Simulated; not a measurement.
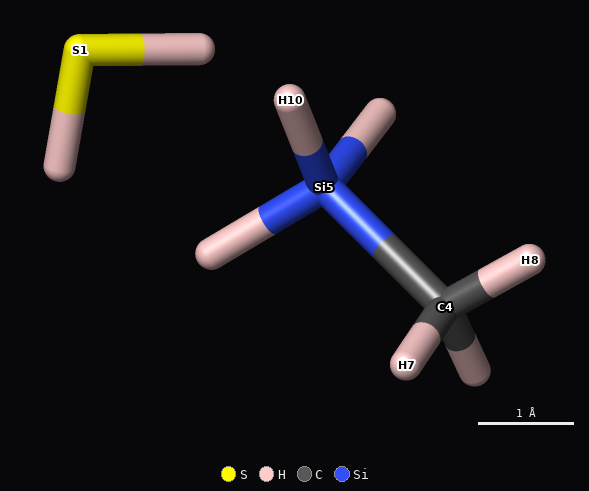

*The input geometry (stick view, seen at a tilt; atoms are numbered from 1 in the order of the input).*

Bond lengths as drawn: C–H 1.09 Å, C–Si 1.89 Å, H–S 1.33 Å and H–Si 1.46 to 1.47 Å.

Geometry relaxation of CH₈SSi

CH₈SSi, SMILES S.C[SiH3], computed with RKS PBE-D4/def2-SVP.

Figures and captions count atoms from 1; the log counts them from 0 in places.

## Log
```
Functional definition: PBE
  name "PBE"
  cite "Perdew, Burke & Ernzerhof, Phys. Rev. Lett. 77, 3865 (1996) doi:10.1103/PhysRevLett.77.3865"
  parent pbe
  parameter kappa = 0.804
  parameter beta = 0.06672455060314922
  exchange = pbe_x(kappa = kappa, mu = beta*pi^2/3)
  correlation = pbe_c(beta = beta)
1023 factors; their error is unknown
mean field evaluation 1: about -19855.8726 eV, gradient 5.2e1 eV
mean field evaluation 2: about -19847.6537 eV, gradient 7.1e1 eV
mean field evaluation 4: about -19862.7226 eV, gradient 1.9e0 eV
mean field evaluation 8: about -19862.7330 eV, gradient 2.5e-2 eV
mean field evaluation 16: about -19862.6718 eV, gradient 2.0e-5 eV
mean field -19862.67184258 eV, -729.9397268124 hartree, gradient 2.0e-5 eV, S^2 0.000000; 0 other end points of the search recorded, 0 dependent functions left out
the calculation of the forces begins
reference -19862.67188119 eV, -729.9397282310 hartree; 22, 22 occupied and 68, 68 virtual orbitals, 1023 factors
relax step   1: F+E_penalty+E_count = -19862.82338488 eV  Δ(F+E_penalty+E_count) = +0.000e0 eV  max|allowed force component| = 1.078e0 eV/Å  Δτ_max = 0.0000 Å  (25 SCF iters, accepted)
these checks for a lower state are left out or cut short: starts, cluster_reference, orbital_swaps, neighbouring_geometries, increment
1023 factors; their error is unknown
mean field -19862.77476933 eV, -729.9435093007 hartree, gradient 1.4e-5 eV, S^2 0.000000; 0 other end points of the search recorded, 0 dependent functions left out
the calculation of the forces begins
reference -19862.77480724 eV, -729.9435106938 hartree; 22, 22 occupied and 68, 68 virtual orbitals, 1023 factors
relax step   2: F+E_penalty+E_count = -19862.92735049 eV  Δ(F+E_penalty+E_count) = -1.040e-1 eV  max|allowed force component| = 2.419e-1 eV/Å  Δτ_max = 0.1956 Å  (25 SCF iters, accepted)
these checks for a lower state are left out or cut short: starts, cluster_reference, orbital_swaps, neighbouring_geometries, increment
1023 factors; their error is unknown
mean field -19862.78141855 eV, -729.9437536550 hartree, gradient 1.5e-5 eV, S^2 0.000000; 0 other end points of the search recorded, 0 dependent functions left out
the calculation of the forces begins
reference -19862.78145587 eV, -729.9437550265 hartree; 22, 22 occupied and 68, 68 virtual orbitals, 1023 factors
relax step   3: F+E_penalty+E_count = -19862.93802771 eV  Δ(F+E_penalty+E_count) = -1.068e-2 eV  max|allowed force component| = 3.746e-1 eV/Å  Δτ_max = 0.1570 Å  (26 SCF iters, accepted)
these checks for a lower state are left out or cut short: starts, cluster_reference, orbital_swaps, neighbouring_geometries, increment
1023 factors; their error is unknown
mean field evaluation 32: about -19862.8306 eV, gradient 2.1e0 eV
mean field -19862.78628616 eV, -729.9439325364 hartree, gradient 1.4e-5 eV, S^2 0.000000; 0 other end points of the search recorded, 0 dependent functions left out
the calculation of the forces begins
reference -19862.78632314 eV, -729.9439338954 hartree; 22, 22 occupied and 68, 68 virtual orbitals, 1023 factors
relax step   4: F+E_penalty+E_count = -19862.94661971 eV  Δ(F+E_penalty+E_count) = -8.592e-3 eV  max|allowed force component| = 1.496e-1 eV/Å  Δτ_max = 0.0938 Å  (26 SCF iters, accepted)
these checks for a lower state are left out or cut short: starts, cluster_reference, orbital_swaps, neighbouring_geometries, increment
1023 factors; their error is unknown
mean field -19862.79508308 eV, -729.9442558173 hartree, gradient 1.8e-5 eV, S^2 0.000000; 0 other end points of the search recorded, 0 dependent functions left out
the calculation of the forces begins
reference -19862.79511990 eV, -729.9442571701 hartree; 22, 22 occupied and 68, 68 virtual orbitals, 1023 factors
relax step   5: F+E_penalty+E_count = -19862.95635166 eV  Δ(F+E_penalty+E_count) = -9.732e-3 eV  max|allowed force component| = 1.932e-1 eV/Å  Δτ_max = 0.1951 Å  (25 SCF iters, accepted)
these checks for a lower state are left out or cut short: starts, cluster_reference, orbital_swaps, neighbouring_geometries, increment
1023 factors; their error is unknown
mean field -19862.79697414 eV, -729.9443253124 hartree, gradient 1.8e-5 eV, S^2 0.000000; 0 other end points of the search recorded, 0 dependent functions left out
the calculation of the forces begins
reference -19862.79701074 eV, -729.9443266572 hartree; 22, 22 occupied and 68, 68 virtual orbitals, 1023 factors
relax step   6: F+E_penalty+E_count = -19862.96229586 eV  Δ(F+E_penalty+E_count) = -5.944e-3 eV  max|allowed force component| = 1.730e-1 eV/Å  Δτ_max = 0.1448 Å  (26 SCF iters, accepted)
these checks for a lower state are left out or cut short: starts, cluster_reference, orbital_swaps, neighbouring_geometries, increment
1023 factors; their error is unknown
mean field -19862.80206822 eV, -729.9445125163 hartree, gradient 1.6e-5 eV, S^2 0.000000; 0 other end points of the search recorded, 0 dependent functions left out
the calculation of the forces begins
reference -19862.80210517 eV, -729.9445138742 hartree; 22, 22 occupied and 68, 68 virtual orbitals, 1023 factors
relax step   7: F+E_penalty+E_count = -19862.96639293 eV  Δ(F+E_penalty+E_count) = -4.097e-3 eV  max|allowed force component| = 2.651e-1 eV/Å  Δτ_max = 0.0921 Å  (26 SCF iters, accepted)
these checks for a lower state are left out or cut short: starts, cluster_reference, orbital_swaps, neighbouring_geometries, increment
1023 factors; their error is unknown
mean field evaluation 64: about -19862.8037 eV, gradient 5.4e-4 eV
mean field -19862.80374587 eV, -729.9445741688 hartree, gradient 1.6e-5 eV, S^2 0.000000; 0 other end points of the search recorded, 0 dependent functions left out
the calculation of the forces begins
reference -19862.80378292 eV, -729.9445755305 hartree; 22, 22 occupied and 68, 68 virtual orbitals, 1023 factors
relax step   8: F+E_penalty+E_count = -19862.96871586 eV  Δ(F+E_penalty+E_count) = -2.323e-3 eV  max|allowed force component| = 1.103e-1 eV/Å  Δτ_max = 0.0376 Å  (27 SCF iters, accepted)
these checks for a lower state are left out or cut short: starts, cluster_reference, orbital_swaps, neighbouring_geometries, increment
1023 factors; their error is unknown
mean field -19862.80471164 eV, -729.9446096601 hartree, gradient 1.6e-5 eV, S^2 0.000000; 0 other end points of the search recorded, 0 dependent functions left out
the calculation of the forces begins
reference -19862.80474878 eV, -729.9446110251 hartree; 22, 22 occupied and 68, 68 virtual orbitals, 1023 factors
relax step   9: F+E_penalty+E_count = -19862.96932179 eV  Δ(F+E_penalty+E_count) = -6.059e-4 eV  max|allowed force component| = 6.185e-3 eV/Å  Δτ_max = 0.0219 Å  (27 SCF iters, accepted)
```

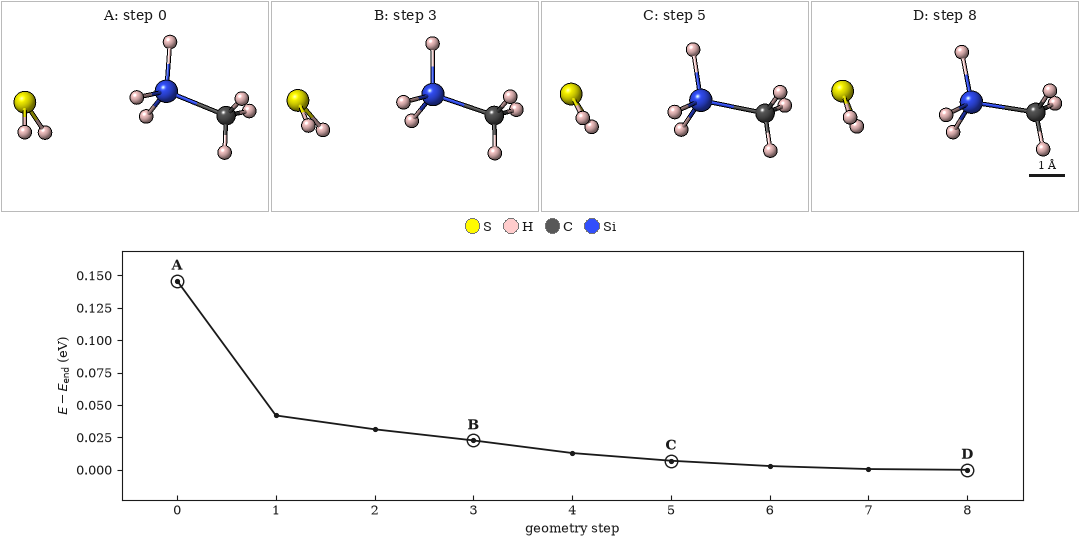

*Frames of the relaxation (ball-and-stick view, seen at a tilt) above the curves, on which the letters mark them (the first geometry is step 0 here and step 1 in the log).*

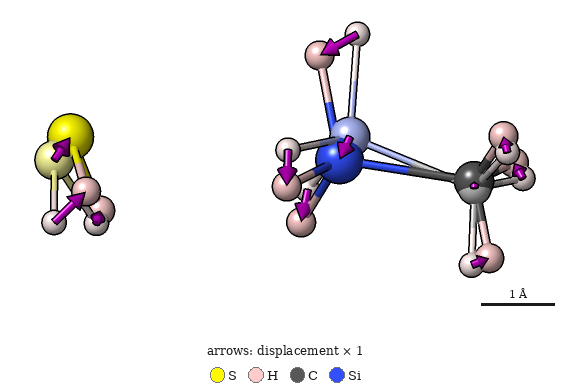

*Start (faint) and end (solid) with the displacements as pink arrows, at true length (ball-and-stick view, seen at a tilt). The two geometries are laid on each other by the best rigid fit.*

After 8 geometry steps the energy has fallen by 0.146 eV. Largest force component: 1.1 eV/Å at the start, 0.0062 eV/Å at the end. The largest move after the best rigid fit is that of H2, 0.62 Å. By element the largest moves are H 0.62 Å, S 0.42 Å, Si 0.37 Å, C 0.10 Å. Among the contacts that change: Si5–H11 1.465 → 1.506 Å, Si5–H10 1.462 → 1.503 Å, Si5–H9 1.467 → 1.507 Å, S1–H2 1.328 → 1.361 Å. (Atoms are counted from 1 in the order of the input.)

```
1023 factors; their error is unknown
mean field -19862.80471164 eV, -729.9446096601 hartree, gradient 1.5e-5 eV, S^2 0.000000; 1 other end points of the search recorded, 0 dependent functions left out
the calculation of the forces begins
reference -19862.80474878 eV, -729.9446110251 hartree; 22, 22 occupied and 68, 68 virtual orbitals, 1023 factors
Total energy: -19862.96935894 eV, -729.9506603367 hartree
Atom 0 at    -0.970166    -0.381911    -3.296764 Å, force     0.000542     0.001327     0.001064 eV/Å
Atom 1 at     0.329450    -0.764410    -3.169256 Å, force    -0.000903    -0.000042    -0.001076 eV/Å
Atom 2 at    -0.644135     0.918180    -3.061945 Å, force    -0.000997    -0.001806    -0.002126 eV/Å
Atom 3 at     0.446127     0.142670     2.134727 Å, force    -0.002938    -0.002624     0.004814 eV/Å
Atom 4 at    -0.103781    -0.078385     0.336936 Å, force     0.006185     0.006115    -0.003149 eV/Å
Atom 5 at     1.439652     0.631881     2.189842 Å, force    -0.001124    -0.000749    -0.003554 eV/Å
Atom 6 at     0.517794    -0.837344     2.648435 Å, force    -0.000094    -0.000136     0.002706 eV/Å
Atom 7 at    -0.276378     0.770351     2.694686 Å, force    -0.000297    -0.001438    -0.000056 eV/Å
Atom 8 at    -0.185124     1.264416    -0.341927 Å, force    -0.001065    -0.000489    -0.000628 eV/Å
Atom 9 at    -1.450765    -0.741923     0.271851 Å, force     0.001333     0.000507     0.001385 eV/Å
Atom 10 at     0.897426    -0.923624    -0.406486 Å, force    -0.000643    -0.000666     0.000618 eV/Å
Dipole moment:     0.229377     0.125637     0.117620 e Å
```

## Trajectory as extended XYZ (Å, eV, eV/Å), 9 frames, from step=1 to step=9
```
11
Properties=species:S:1:pos:R:3:forces:R:3 step=1 energy=-19862.82338
S    -0.6242   -0.3316   -3.5643   -1.0785  -0.6809  -0.2315
H     0.6758   -0.5816   -3.6666    0.8782  -0.1459  -0.0350
H    -0.4073    0.9060   -3.1355    0.1734   0.8253   0.2980
C     0.5288    0.1749    2.1317   -0.3834  -0.1122  -0.5473
Si   -0.4085   -0.1660    0.5207    0.5818   0.2049   0.6861
H     1.4822    0.6602    1.9427    0.6632   0.3383  -0.2022
H     0.7305   -0.7456    2.6718    0.1189  -0.6886   0.3541
H    -0.0442    0.8225    2.7895   -0.4356   0.4628   0.4409
H    -0.6186    1.1015   -0.1882   -0.1488   0.5967  -0.3935
H    -1.7026   -0.7785    0.8187   -0.7179  -0.3399   0.0878
H     0.3882   -1.0619   -0.3204    0.3487  -0.4605  -0.4573
11
Properties=species:S:1:pos:R:3:forces:R:3 step=2 energy=-19862.92735
S    -0.6666   -0.2919   -3.6091    0.2322  -0.1624  -0.0040
H     0.6554   -0.6276   -3.4776   -0.2330   0.0128  -0.0258
H    -0.4315    0.9141   -3.0379   -0.0197   0.1459   0.0683
C     0.5295    0.1786    2.1220   -0.1137  -0.0343  -0.1988
Si   -0.3704   -0.1637    0.4888    0.1109   0.0635   0.2419
H     1.4985    0.6719    1.9398    0.1804   0.0870  -0.0329
H     0.7218   -0.7591    2.6695    0.0300  -0.1739   0.0867
H    -0.0701    0.8356    2.7743   -0.1099   0.1126   0.0925
H    -0.6016    1.1155   -0.2498   -0.0136   0.1744  -0.1107
H    -1.6968   -0.7947    0.7544   -0.1997  -0.1028   0.0056
H     0.4319   -1.0788   -0.3741    0.1361  -0.1230  -0.1228
11
Properties=species:S:1:pos:R:3:forces:R:3 step=3 energy=-19862.93803
S    -0.6745   -0.2720   -3.5535    0.3746  -0.0623   0.0959
H     0.6273   -0.6574   -3.3260   -0.3675   0.0827  -0.0629
H    -0.4507    0.9206   -2.9342   -0.0310  -0.0258  -0.0174
C     0.5260    0.1790    2.0911   -0.0464  -0.0095  -0.0618
Si   -0.3522   -0.1620    0.4467    0.0090   0.0088   0.0692
H     1.5023    0.6751    1.9230    0.0235   0.0082   0.0000
H     0.7097   -0.7646    2.6421    0.0050  -0.0205   0.0095
H    -0.0883    0.8381    2.7363   -0.0067   0.0127   0.0060
H    -0.5784    1.1252   -0.3001    0.0144   0.0306  -0.0092
H    -1.6901   -0.8043    0.6906   -0.0183  -0.0127  -0.0229
H     0.4690   -1.0778   -0.4160    0.0433  -0.0122  -0.0063
11
Properties=species:S:1:pos:R:3:forces:R:3 step=4 energy=-19862.94662
S    -0.7145   -0.2854   -3.4712    0.1325   0.0170   0.0396
H     0.5770   -0.6743   -3.2491   -0.1496   0.0439  -0.0152
H    -0.4806    0.9301   -2.8990   -0.0122  -0.0683  -0.0323
C     0.5135    0.1755    2.0812   -0.0255  -0.0051   0.0176
Si   -0.3161   -0.1546    0.4108   -0.0026  -0.0090  -0.0214
H     1.4991    0.6681    1.9447   -0.0450  -0.0231   0.0043
H     0.6761   -0.7730    2.6345   -0.0024   0.0372  -0.0175
H    -0.1181    0.8361    2.7113    0.0323  -0.0223  -0.0198
H    -0.5170    1.1438   -0.3320    0.0185  -0.0291   0.0298
H    -1.6637   -0.8058    0.6006    0.0625   0.0272  -0.0237
H     0.5445   -1.0608   -0.4318   -0.0086   0.0314   0.0386
11
Properties=species:S:1:pos:R:3:forces:R:3 step=5 energy=-19862.95635
S    -0.8197   -0.3010   -3.4681   -0.0560   0.0928   0.0415
H     0.4312   -0.7289   -3.1545    0.0477   0.0004   0.0153
H    -0.5740    0.9286   -2.9291   -0.0028  -0.0978  -0.0446
C     0.4830    0.1653    2.1101    0.0442   0.0153   0.0135
Si   -0.2123   -0.1293    0.3680   -0.0688  -0.0480   0.0138
H     1.4834    0.6540    2.0545   -0.1721  -0.0745   0.0177
H     0.5998   -0.7942    2.6606   -0.0095   0.0909  -0.0631
H    -0.1912    0.8207    2.7047    0.0775  -0.0611  -0.0733
H    -0.3579    1.1919   -0.3534    0.0244  -0.0854   0.0367
H    -1.5732   -0.7956    0.4281    0.1932   0.0859  -0.0154
H     0.7309   -1.0115   -0.4208   -0.0780   0.0815   0.0579
11
Properties=species:S:1:pos:R:3:forces:R:3 step=6 energy=-19862.96230
S    -0.8992   -0.3377   -3.3528    0.0030   0.1712   0.0510
H     0.3706   -0.7493   -3.0940    0.0230  -0.0036  -0.0019
H    -0.6081    0.9295   -2.9267   -0.0370  -0.1730  -0.0688
C     0.4601    0.1550    2.1090    0.0604   0.0335  -0.0355
Si   -0.1537   -0.1058    0.3292   -0.0475  -0.0685   0.0350
H     1.4624    0.6426    2.1084   -0.1683  -0.0710   0.0108
H     0.5502   -0.8128    2.6478   -0.0074   0.0636  -0.0570
H    -0.2394    0.8010    2.6829    0.0616  -0.0436  -0.0591
H    -0.2596    1.2230   -0.3810    0.0052  -0.0435   0.0538
H    -1.5094   -0.7790    0.3125    0.1573   0.0852   0.0082
H     0.8261   -0.9667   -0.4353   -0.0503   0.0497   0.0636
11
Properties=species:S:1:pos:R:3:forces:R:3 step=7 energy=-19862.96639
S    -0.9516   -0.3710   -3.3324    0.1103   0.2651   0.0831
H     0.3403   -0.7595   -3.1449   -0.0302  -0.0087  -0.0113
H    -0.6314    0.9252   -3.0157   -0.0820  -0.2574  -0.0716
C     0.4507    0.1469    2.1281    0.0328   0.0135  -0.0368
Si   -0.1206   -0.0898    0.3344    0.0041  -0.0040   0.0639
H     1.4490    0.6354    2.1619   -0.0910  -0.0400   0.0010
H     0.5275   -0.8278    2.6525    0.0016   0.0176  -0.0137
H    -0.2636    0.7826    2.6911    0.0212  -0.0106  -0.0161
H    -0.2082    1.2520   -0.3475   -0.0024  -0.0173  -0.0050
H    -1.4711   -0.7560    0.2831    0.0617   0.0278   0.0015
H     0.8792   -0.9381   -0.4105   -0.0262   0.0141   0.0049
11
Properties=species:S:1:pos:R:3:forces:R:3 step=8 energy=-19862.96872
S    -0.9642   -0.3790   -3.2978    0.0564   0.1103   0.0246
H     0.3345   -0.7624   -3.1545   -0.0225  -0.0026  -0.0060
H    -0.6374    0.9217   -3.0414   -0.0370  -0.1089  -0.0263
C     0.4470    0.1434    2.1317    0.0262   0.0179  -0.0285
Si   -0.1080   -0.0805    0.3338   -0.0188  -0.0186   0.0147
H     1.4425    0.6324    2.1787   -0.0360  -0.0166   0.0067
H     0.5203   -0.8347    2.6492   -0.0008   0.0051  -0.0090
H    -0.2725    0.7743    2.6923    0.0061  -0.0038  -0.0060
H    -0.1955    1.2595   -0.3505    0.0078   0.0006   0.0128
H    -1.4551   -0.7464    0.2723    0.0132   0.0093   0.0060
H     0.8885   -0.9283   -0.4136    0.0054   0.0072   0.0110
11
Properties=species:S:1:pos:R:3:forces:R:3 step=9 energy=-19862.96932
S    -0.9702   -0.3819   -3.2968    0.0005   0.0013   0.0011
H     0.3295   -0.7644   -3.1693   -0.0009   0.0000  -0.0011
H    -0.6441    0.9182   -3.0619   -0.0010  -0.0018  -0.0021
C     0.4461    0.1427    2.1347   -0.0029  -0.0026   0.0048
Si   -0.1038   -0.0784    0.3369    0.0062   0.0061  -0.0031
H     1.4397    0.6319    2.1898   -0.0011  -0.0007  -0.0036
H     0.5178   -0.8373    2.6484   -0.0001  -0.0001   0.0027
H    -0.2764    0.7704    2.6947   -0.0003  -0.0014  -0.0001
H    -0.1851    1.2644   -0.3419   -0.0011  -0.0005  -0.0006
H    -1.4508   -0.7419    0.2719    0.0013   0.0005   0.0014
H     0.8974   -0.9236   -0.4065   -0.0006  -0.0007   0.0006
```

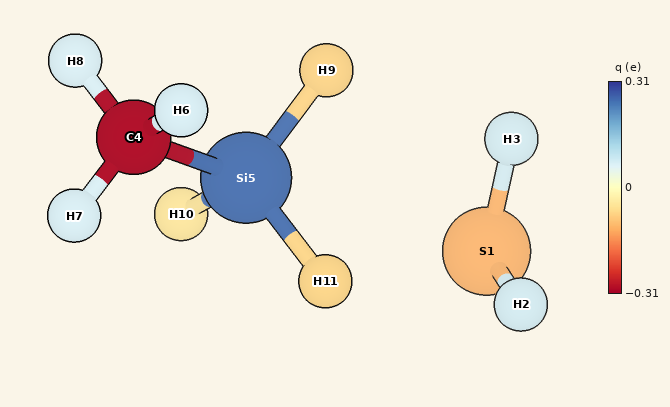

*Mulliken charges, as the colour of each atom (ball-and-stick view, seen at a tilt; atoms are numbered from 1 in the order of the input; Mulliken charges depend strongly on the basis).*

By element: S −0.12, H −0.08 to +0.08, C −0.29 and Si +0.25 e.

This output came from the following input.

## Input file
```yaml
crystal:
  periodic: [false, false, false]
  atoms:
    - {symbol: S, position_ang: [-0.624200, -0.331600, -3.564300]}
    - {symbol: H, position_ang: [0.675800, -0.581600, -3.666600]}
    - {symbol: H, position_ang: [-0.407300, 0.906000, -3.135500]}
    - {symbol: C, position_ang: [0.528800, 0.174900, 2.131700]}
    - {symbol: Si, position_ang: [-0.408500, -0.166000, 0.520700]}
    - {symbol: H, position_ang: [1.482200, 0.660200, 1.942700]}
    - {symbol: H, position_ang: [0.730500, -0.745600, 2.671800]}
    - {symbol: H, position_ang: [-0.044200, 0.822500, 2.789500]}
    - {symbol: H, position_ang: [-0.618600, 1.101500, -0.188200]}
    - {symbol: H, position_ang: [-1.702600, -0.778500, 0.818700]}
    - {symbol: H, position_ang: [0.388200, -1.061900, -0.320400]}
basis:
  gaussian: {orbitals: def2-SVP}
hamiltonian: {xc: pbe, dispersion: d4}
relax: {f_tol: 0.03, max_steps: 250}
```

Command:
```bash
dft run in.yaml --threads 4 --pin off --events-out ev --progress --plain --max-ram 9574MiB
```

## Summary

```json
{"quantity": "outcome", "value": "converged"}
{"quantity": "total energy", "value": "−19862.9694 eV"}
{"quantity": "mean-field energy", "value": "−19862.8047 eV"}
{"quantity": "dispersion energy", "value": "−0.1646 eV"}
{"quantity": "SCF solution under orbital rotations", "value": "stable"}
{"quantity": "largest force (length of the vector) at the end", "value": "0.009 eV/Å"}
{"quantity": "dipole moment", "value": "1.38 D"}
{"quantity": "hardware", "value": "4 threads of INTEL XEON PLATINUM @ 2.10GHz, 23 GiB of memory available, shared host"}
{"quantity": "wall time", "value": "4.9 s (CPU time 16 s)"}
{"quantity": "peak memory", "value": "0.15 GiB"}
```

Hardware: 4 threads of Intel Xeon Platinum 8581C. The machine was shared, and the program was a development build.
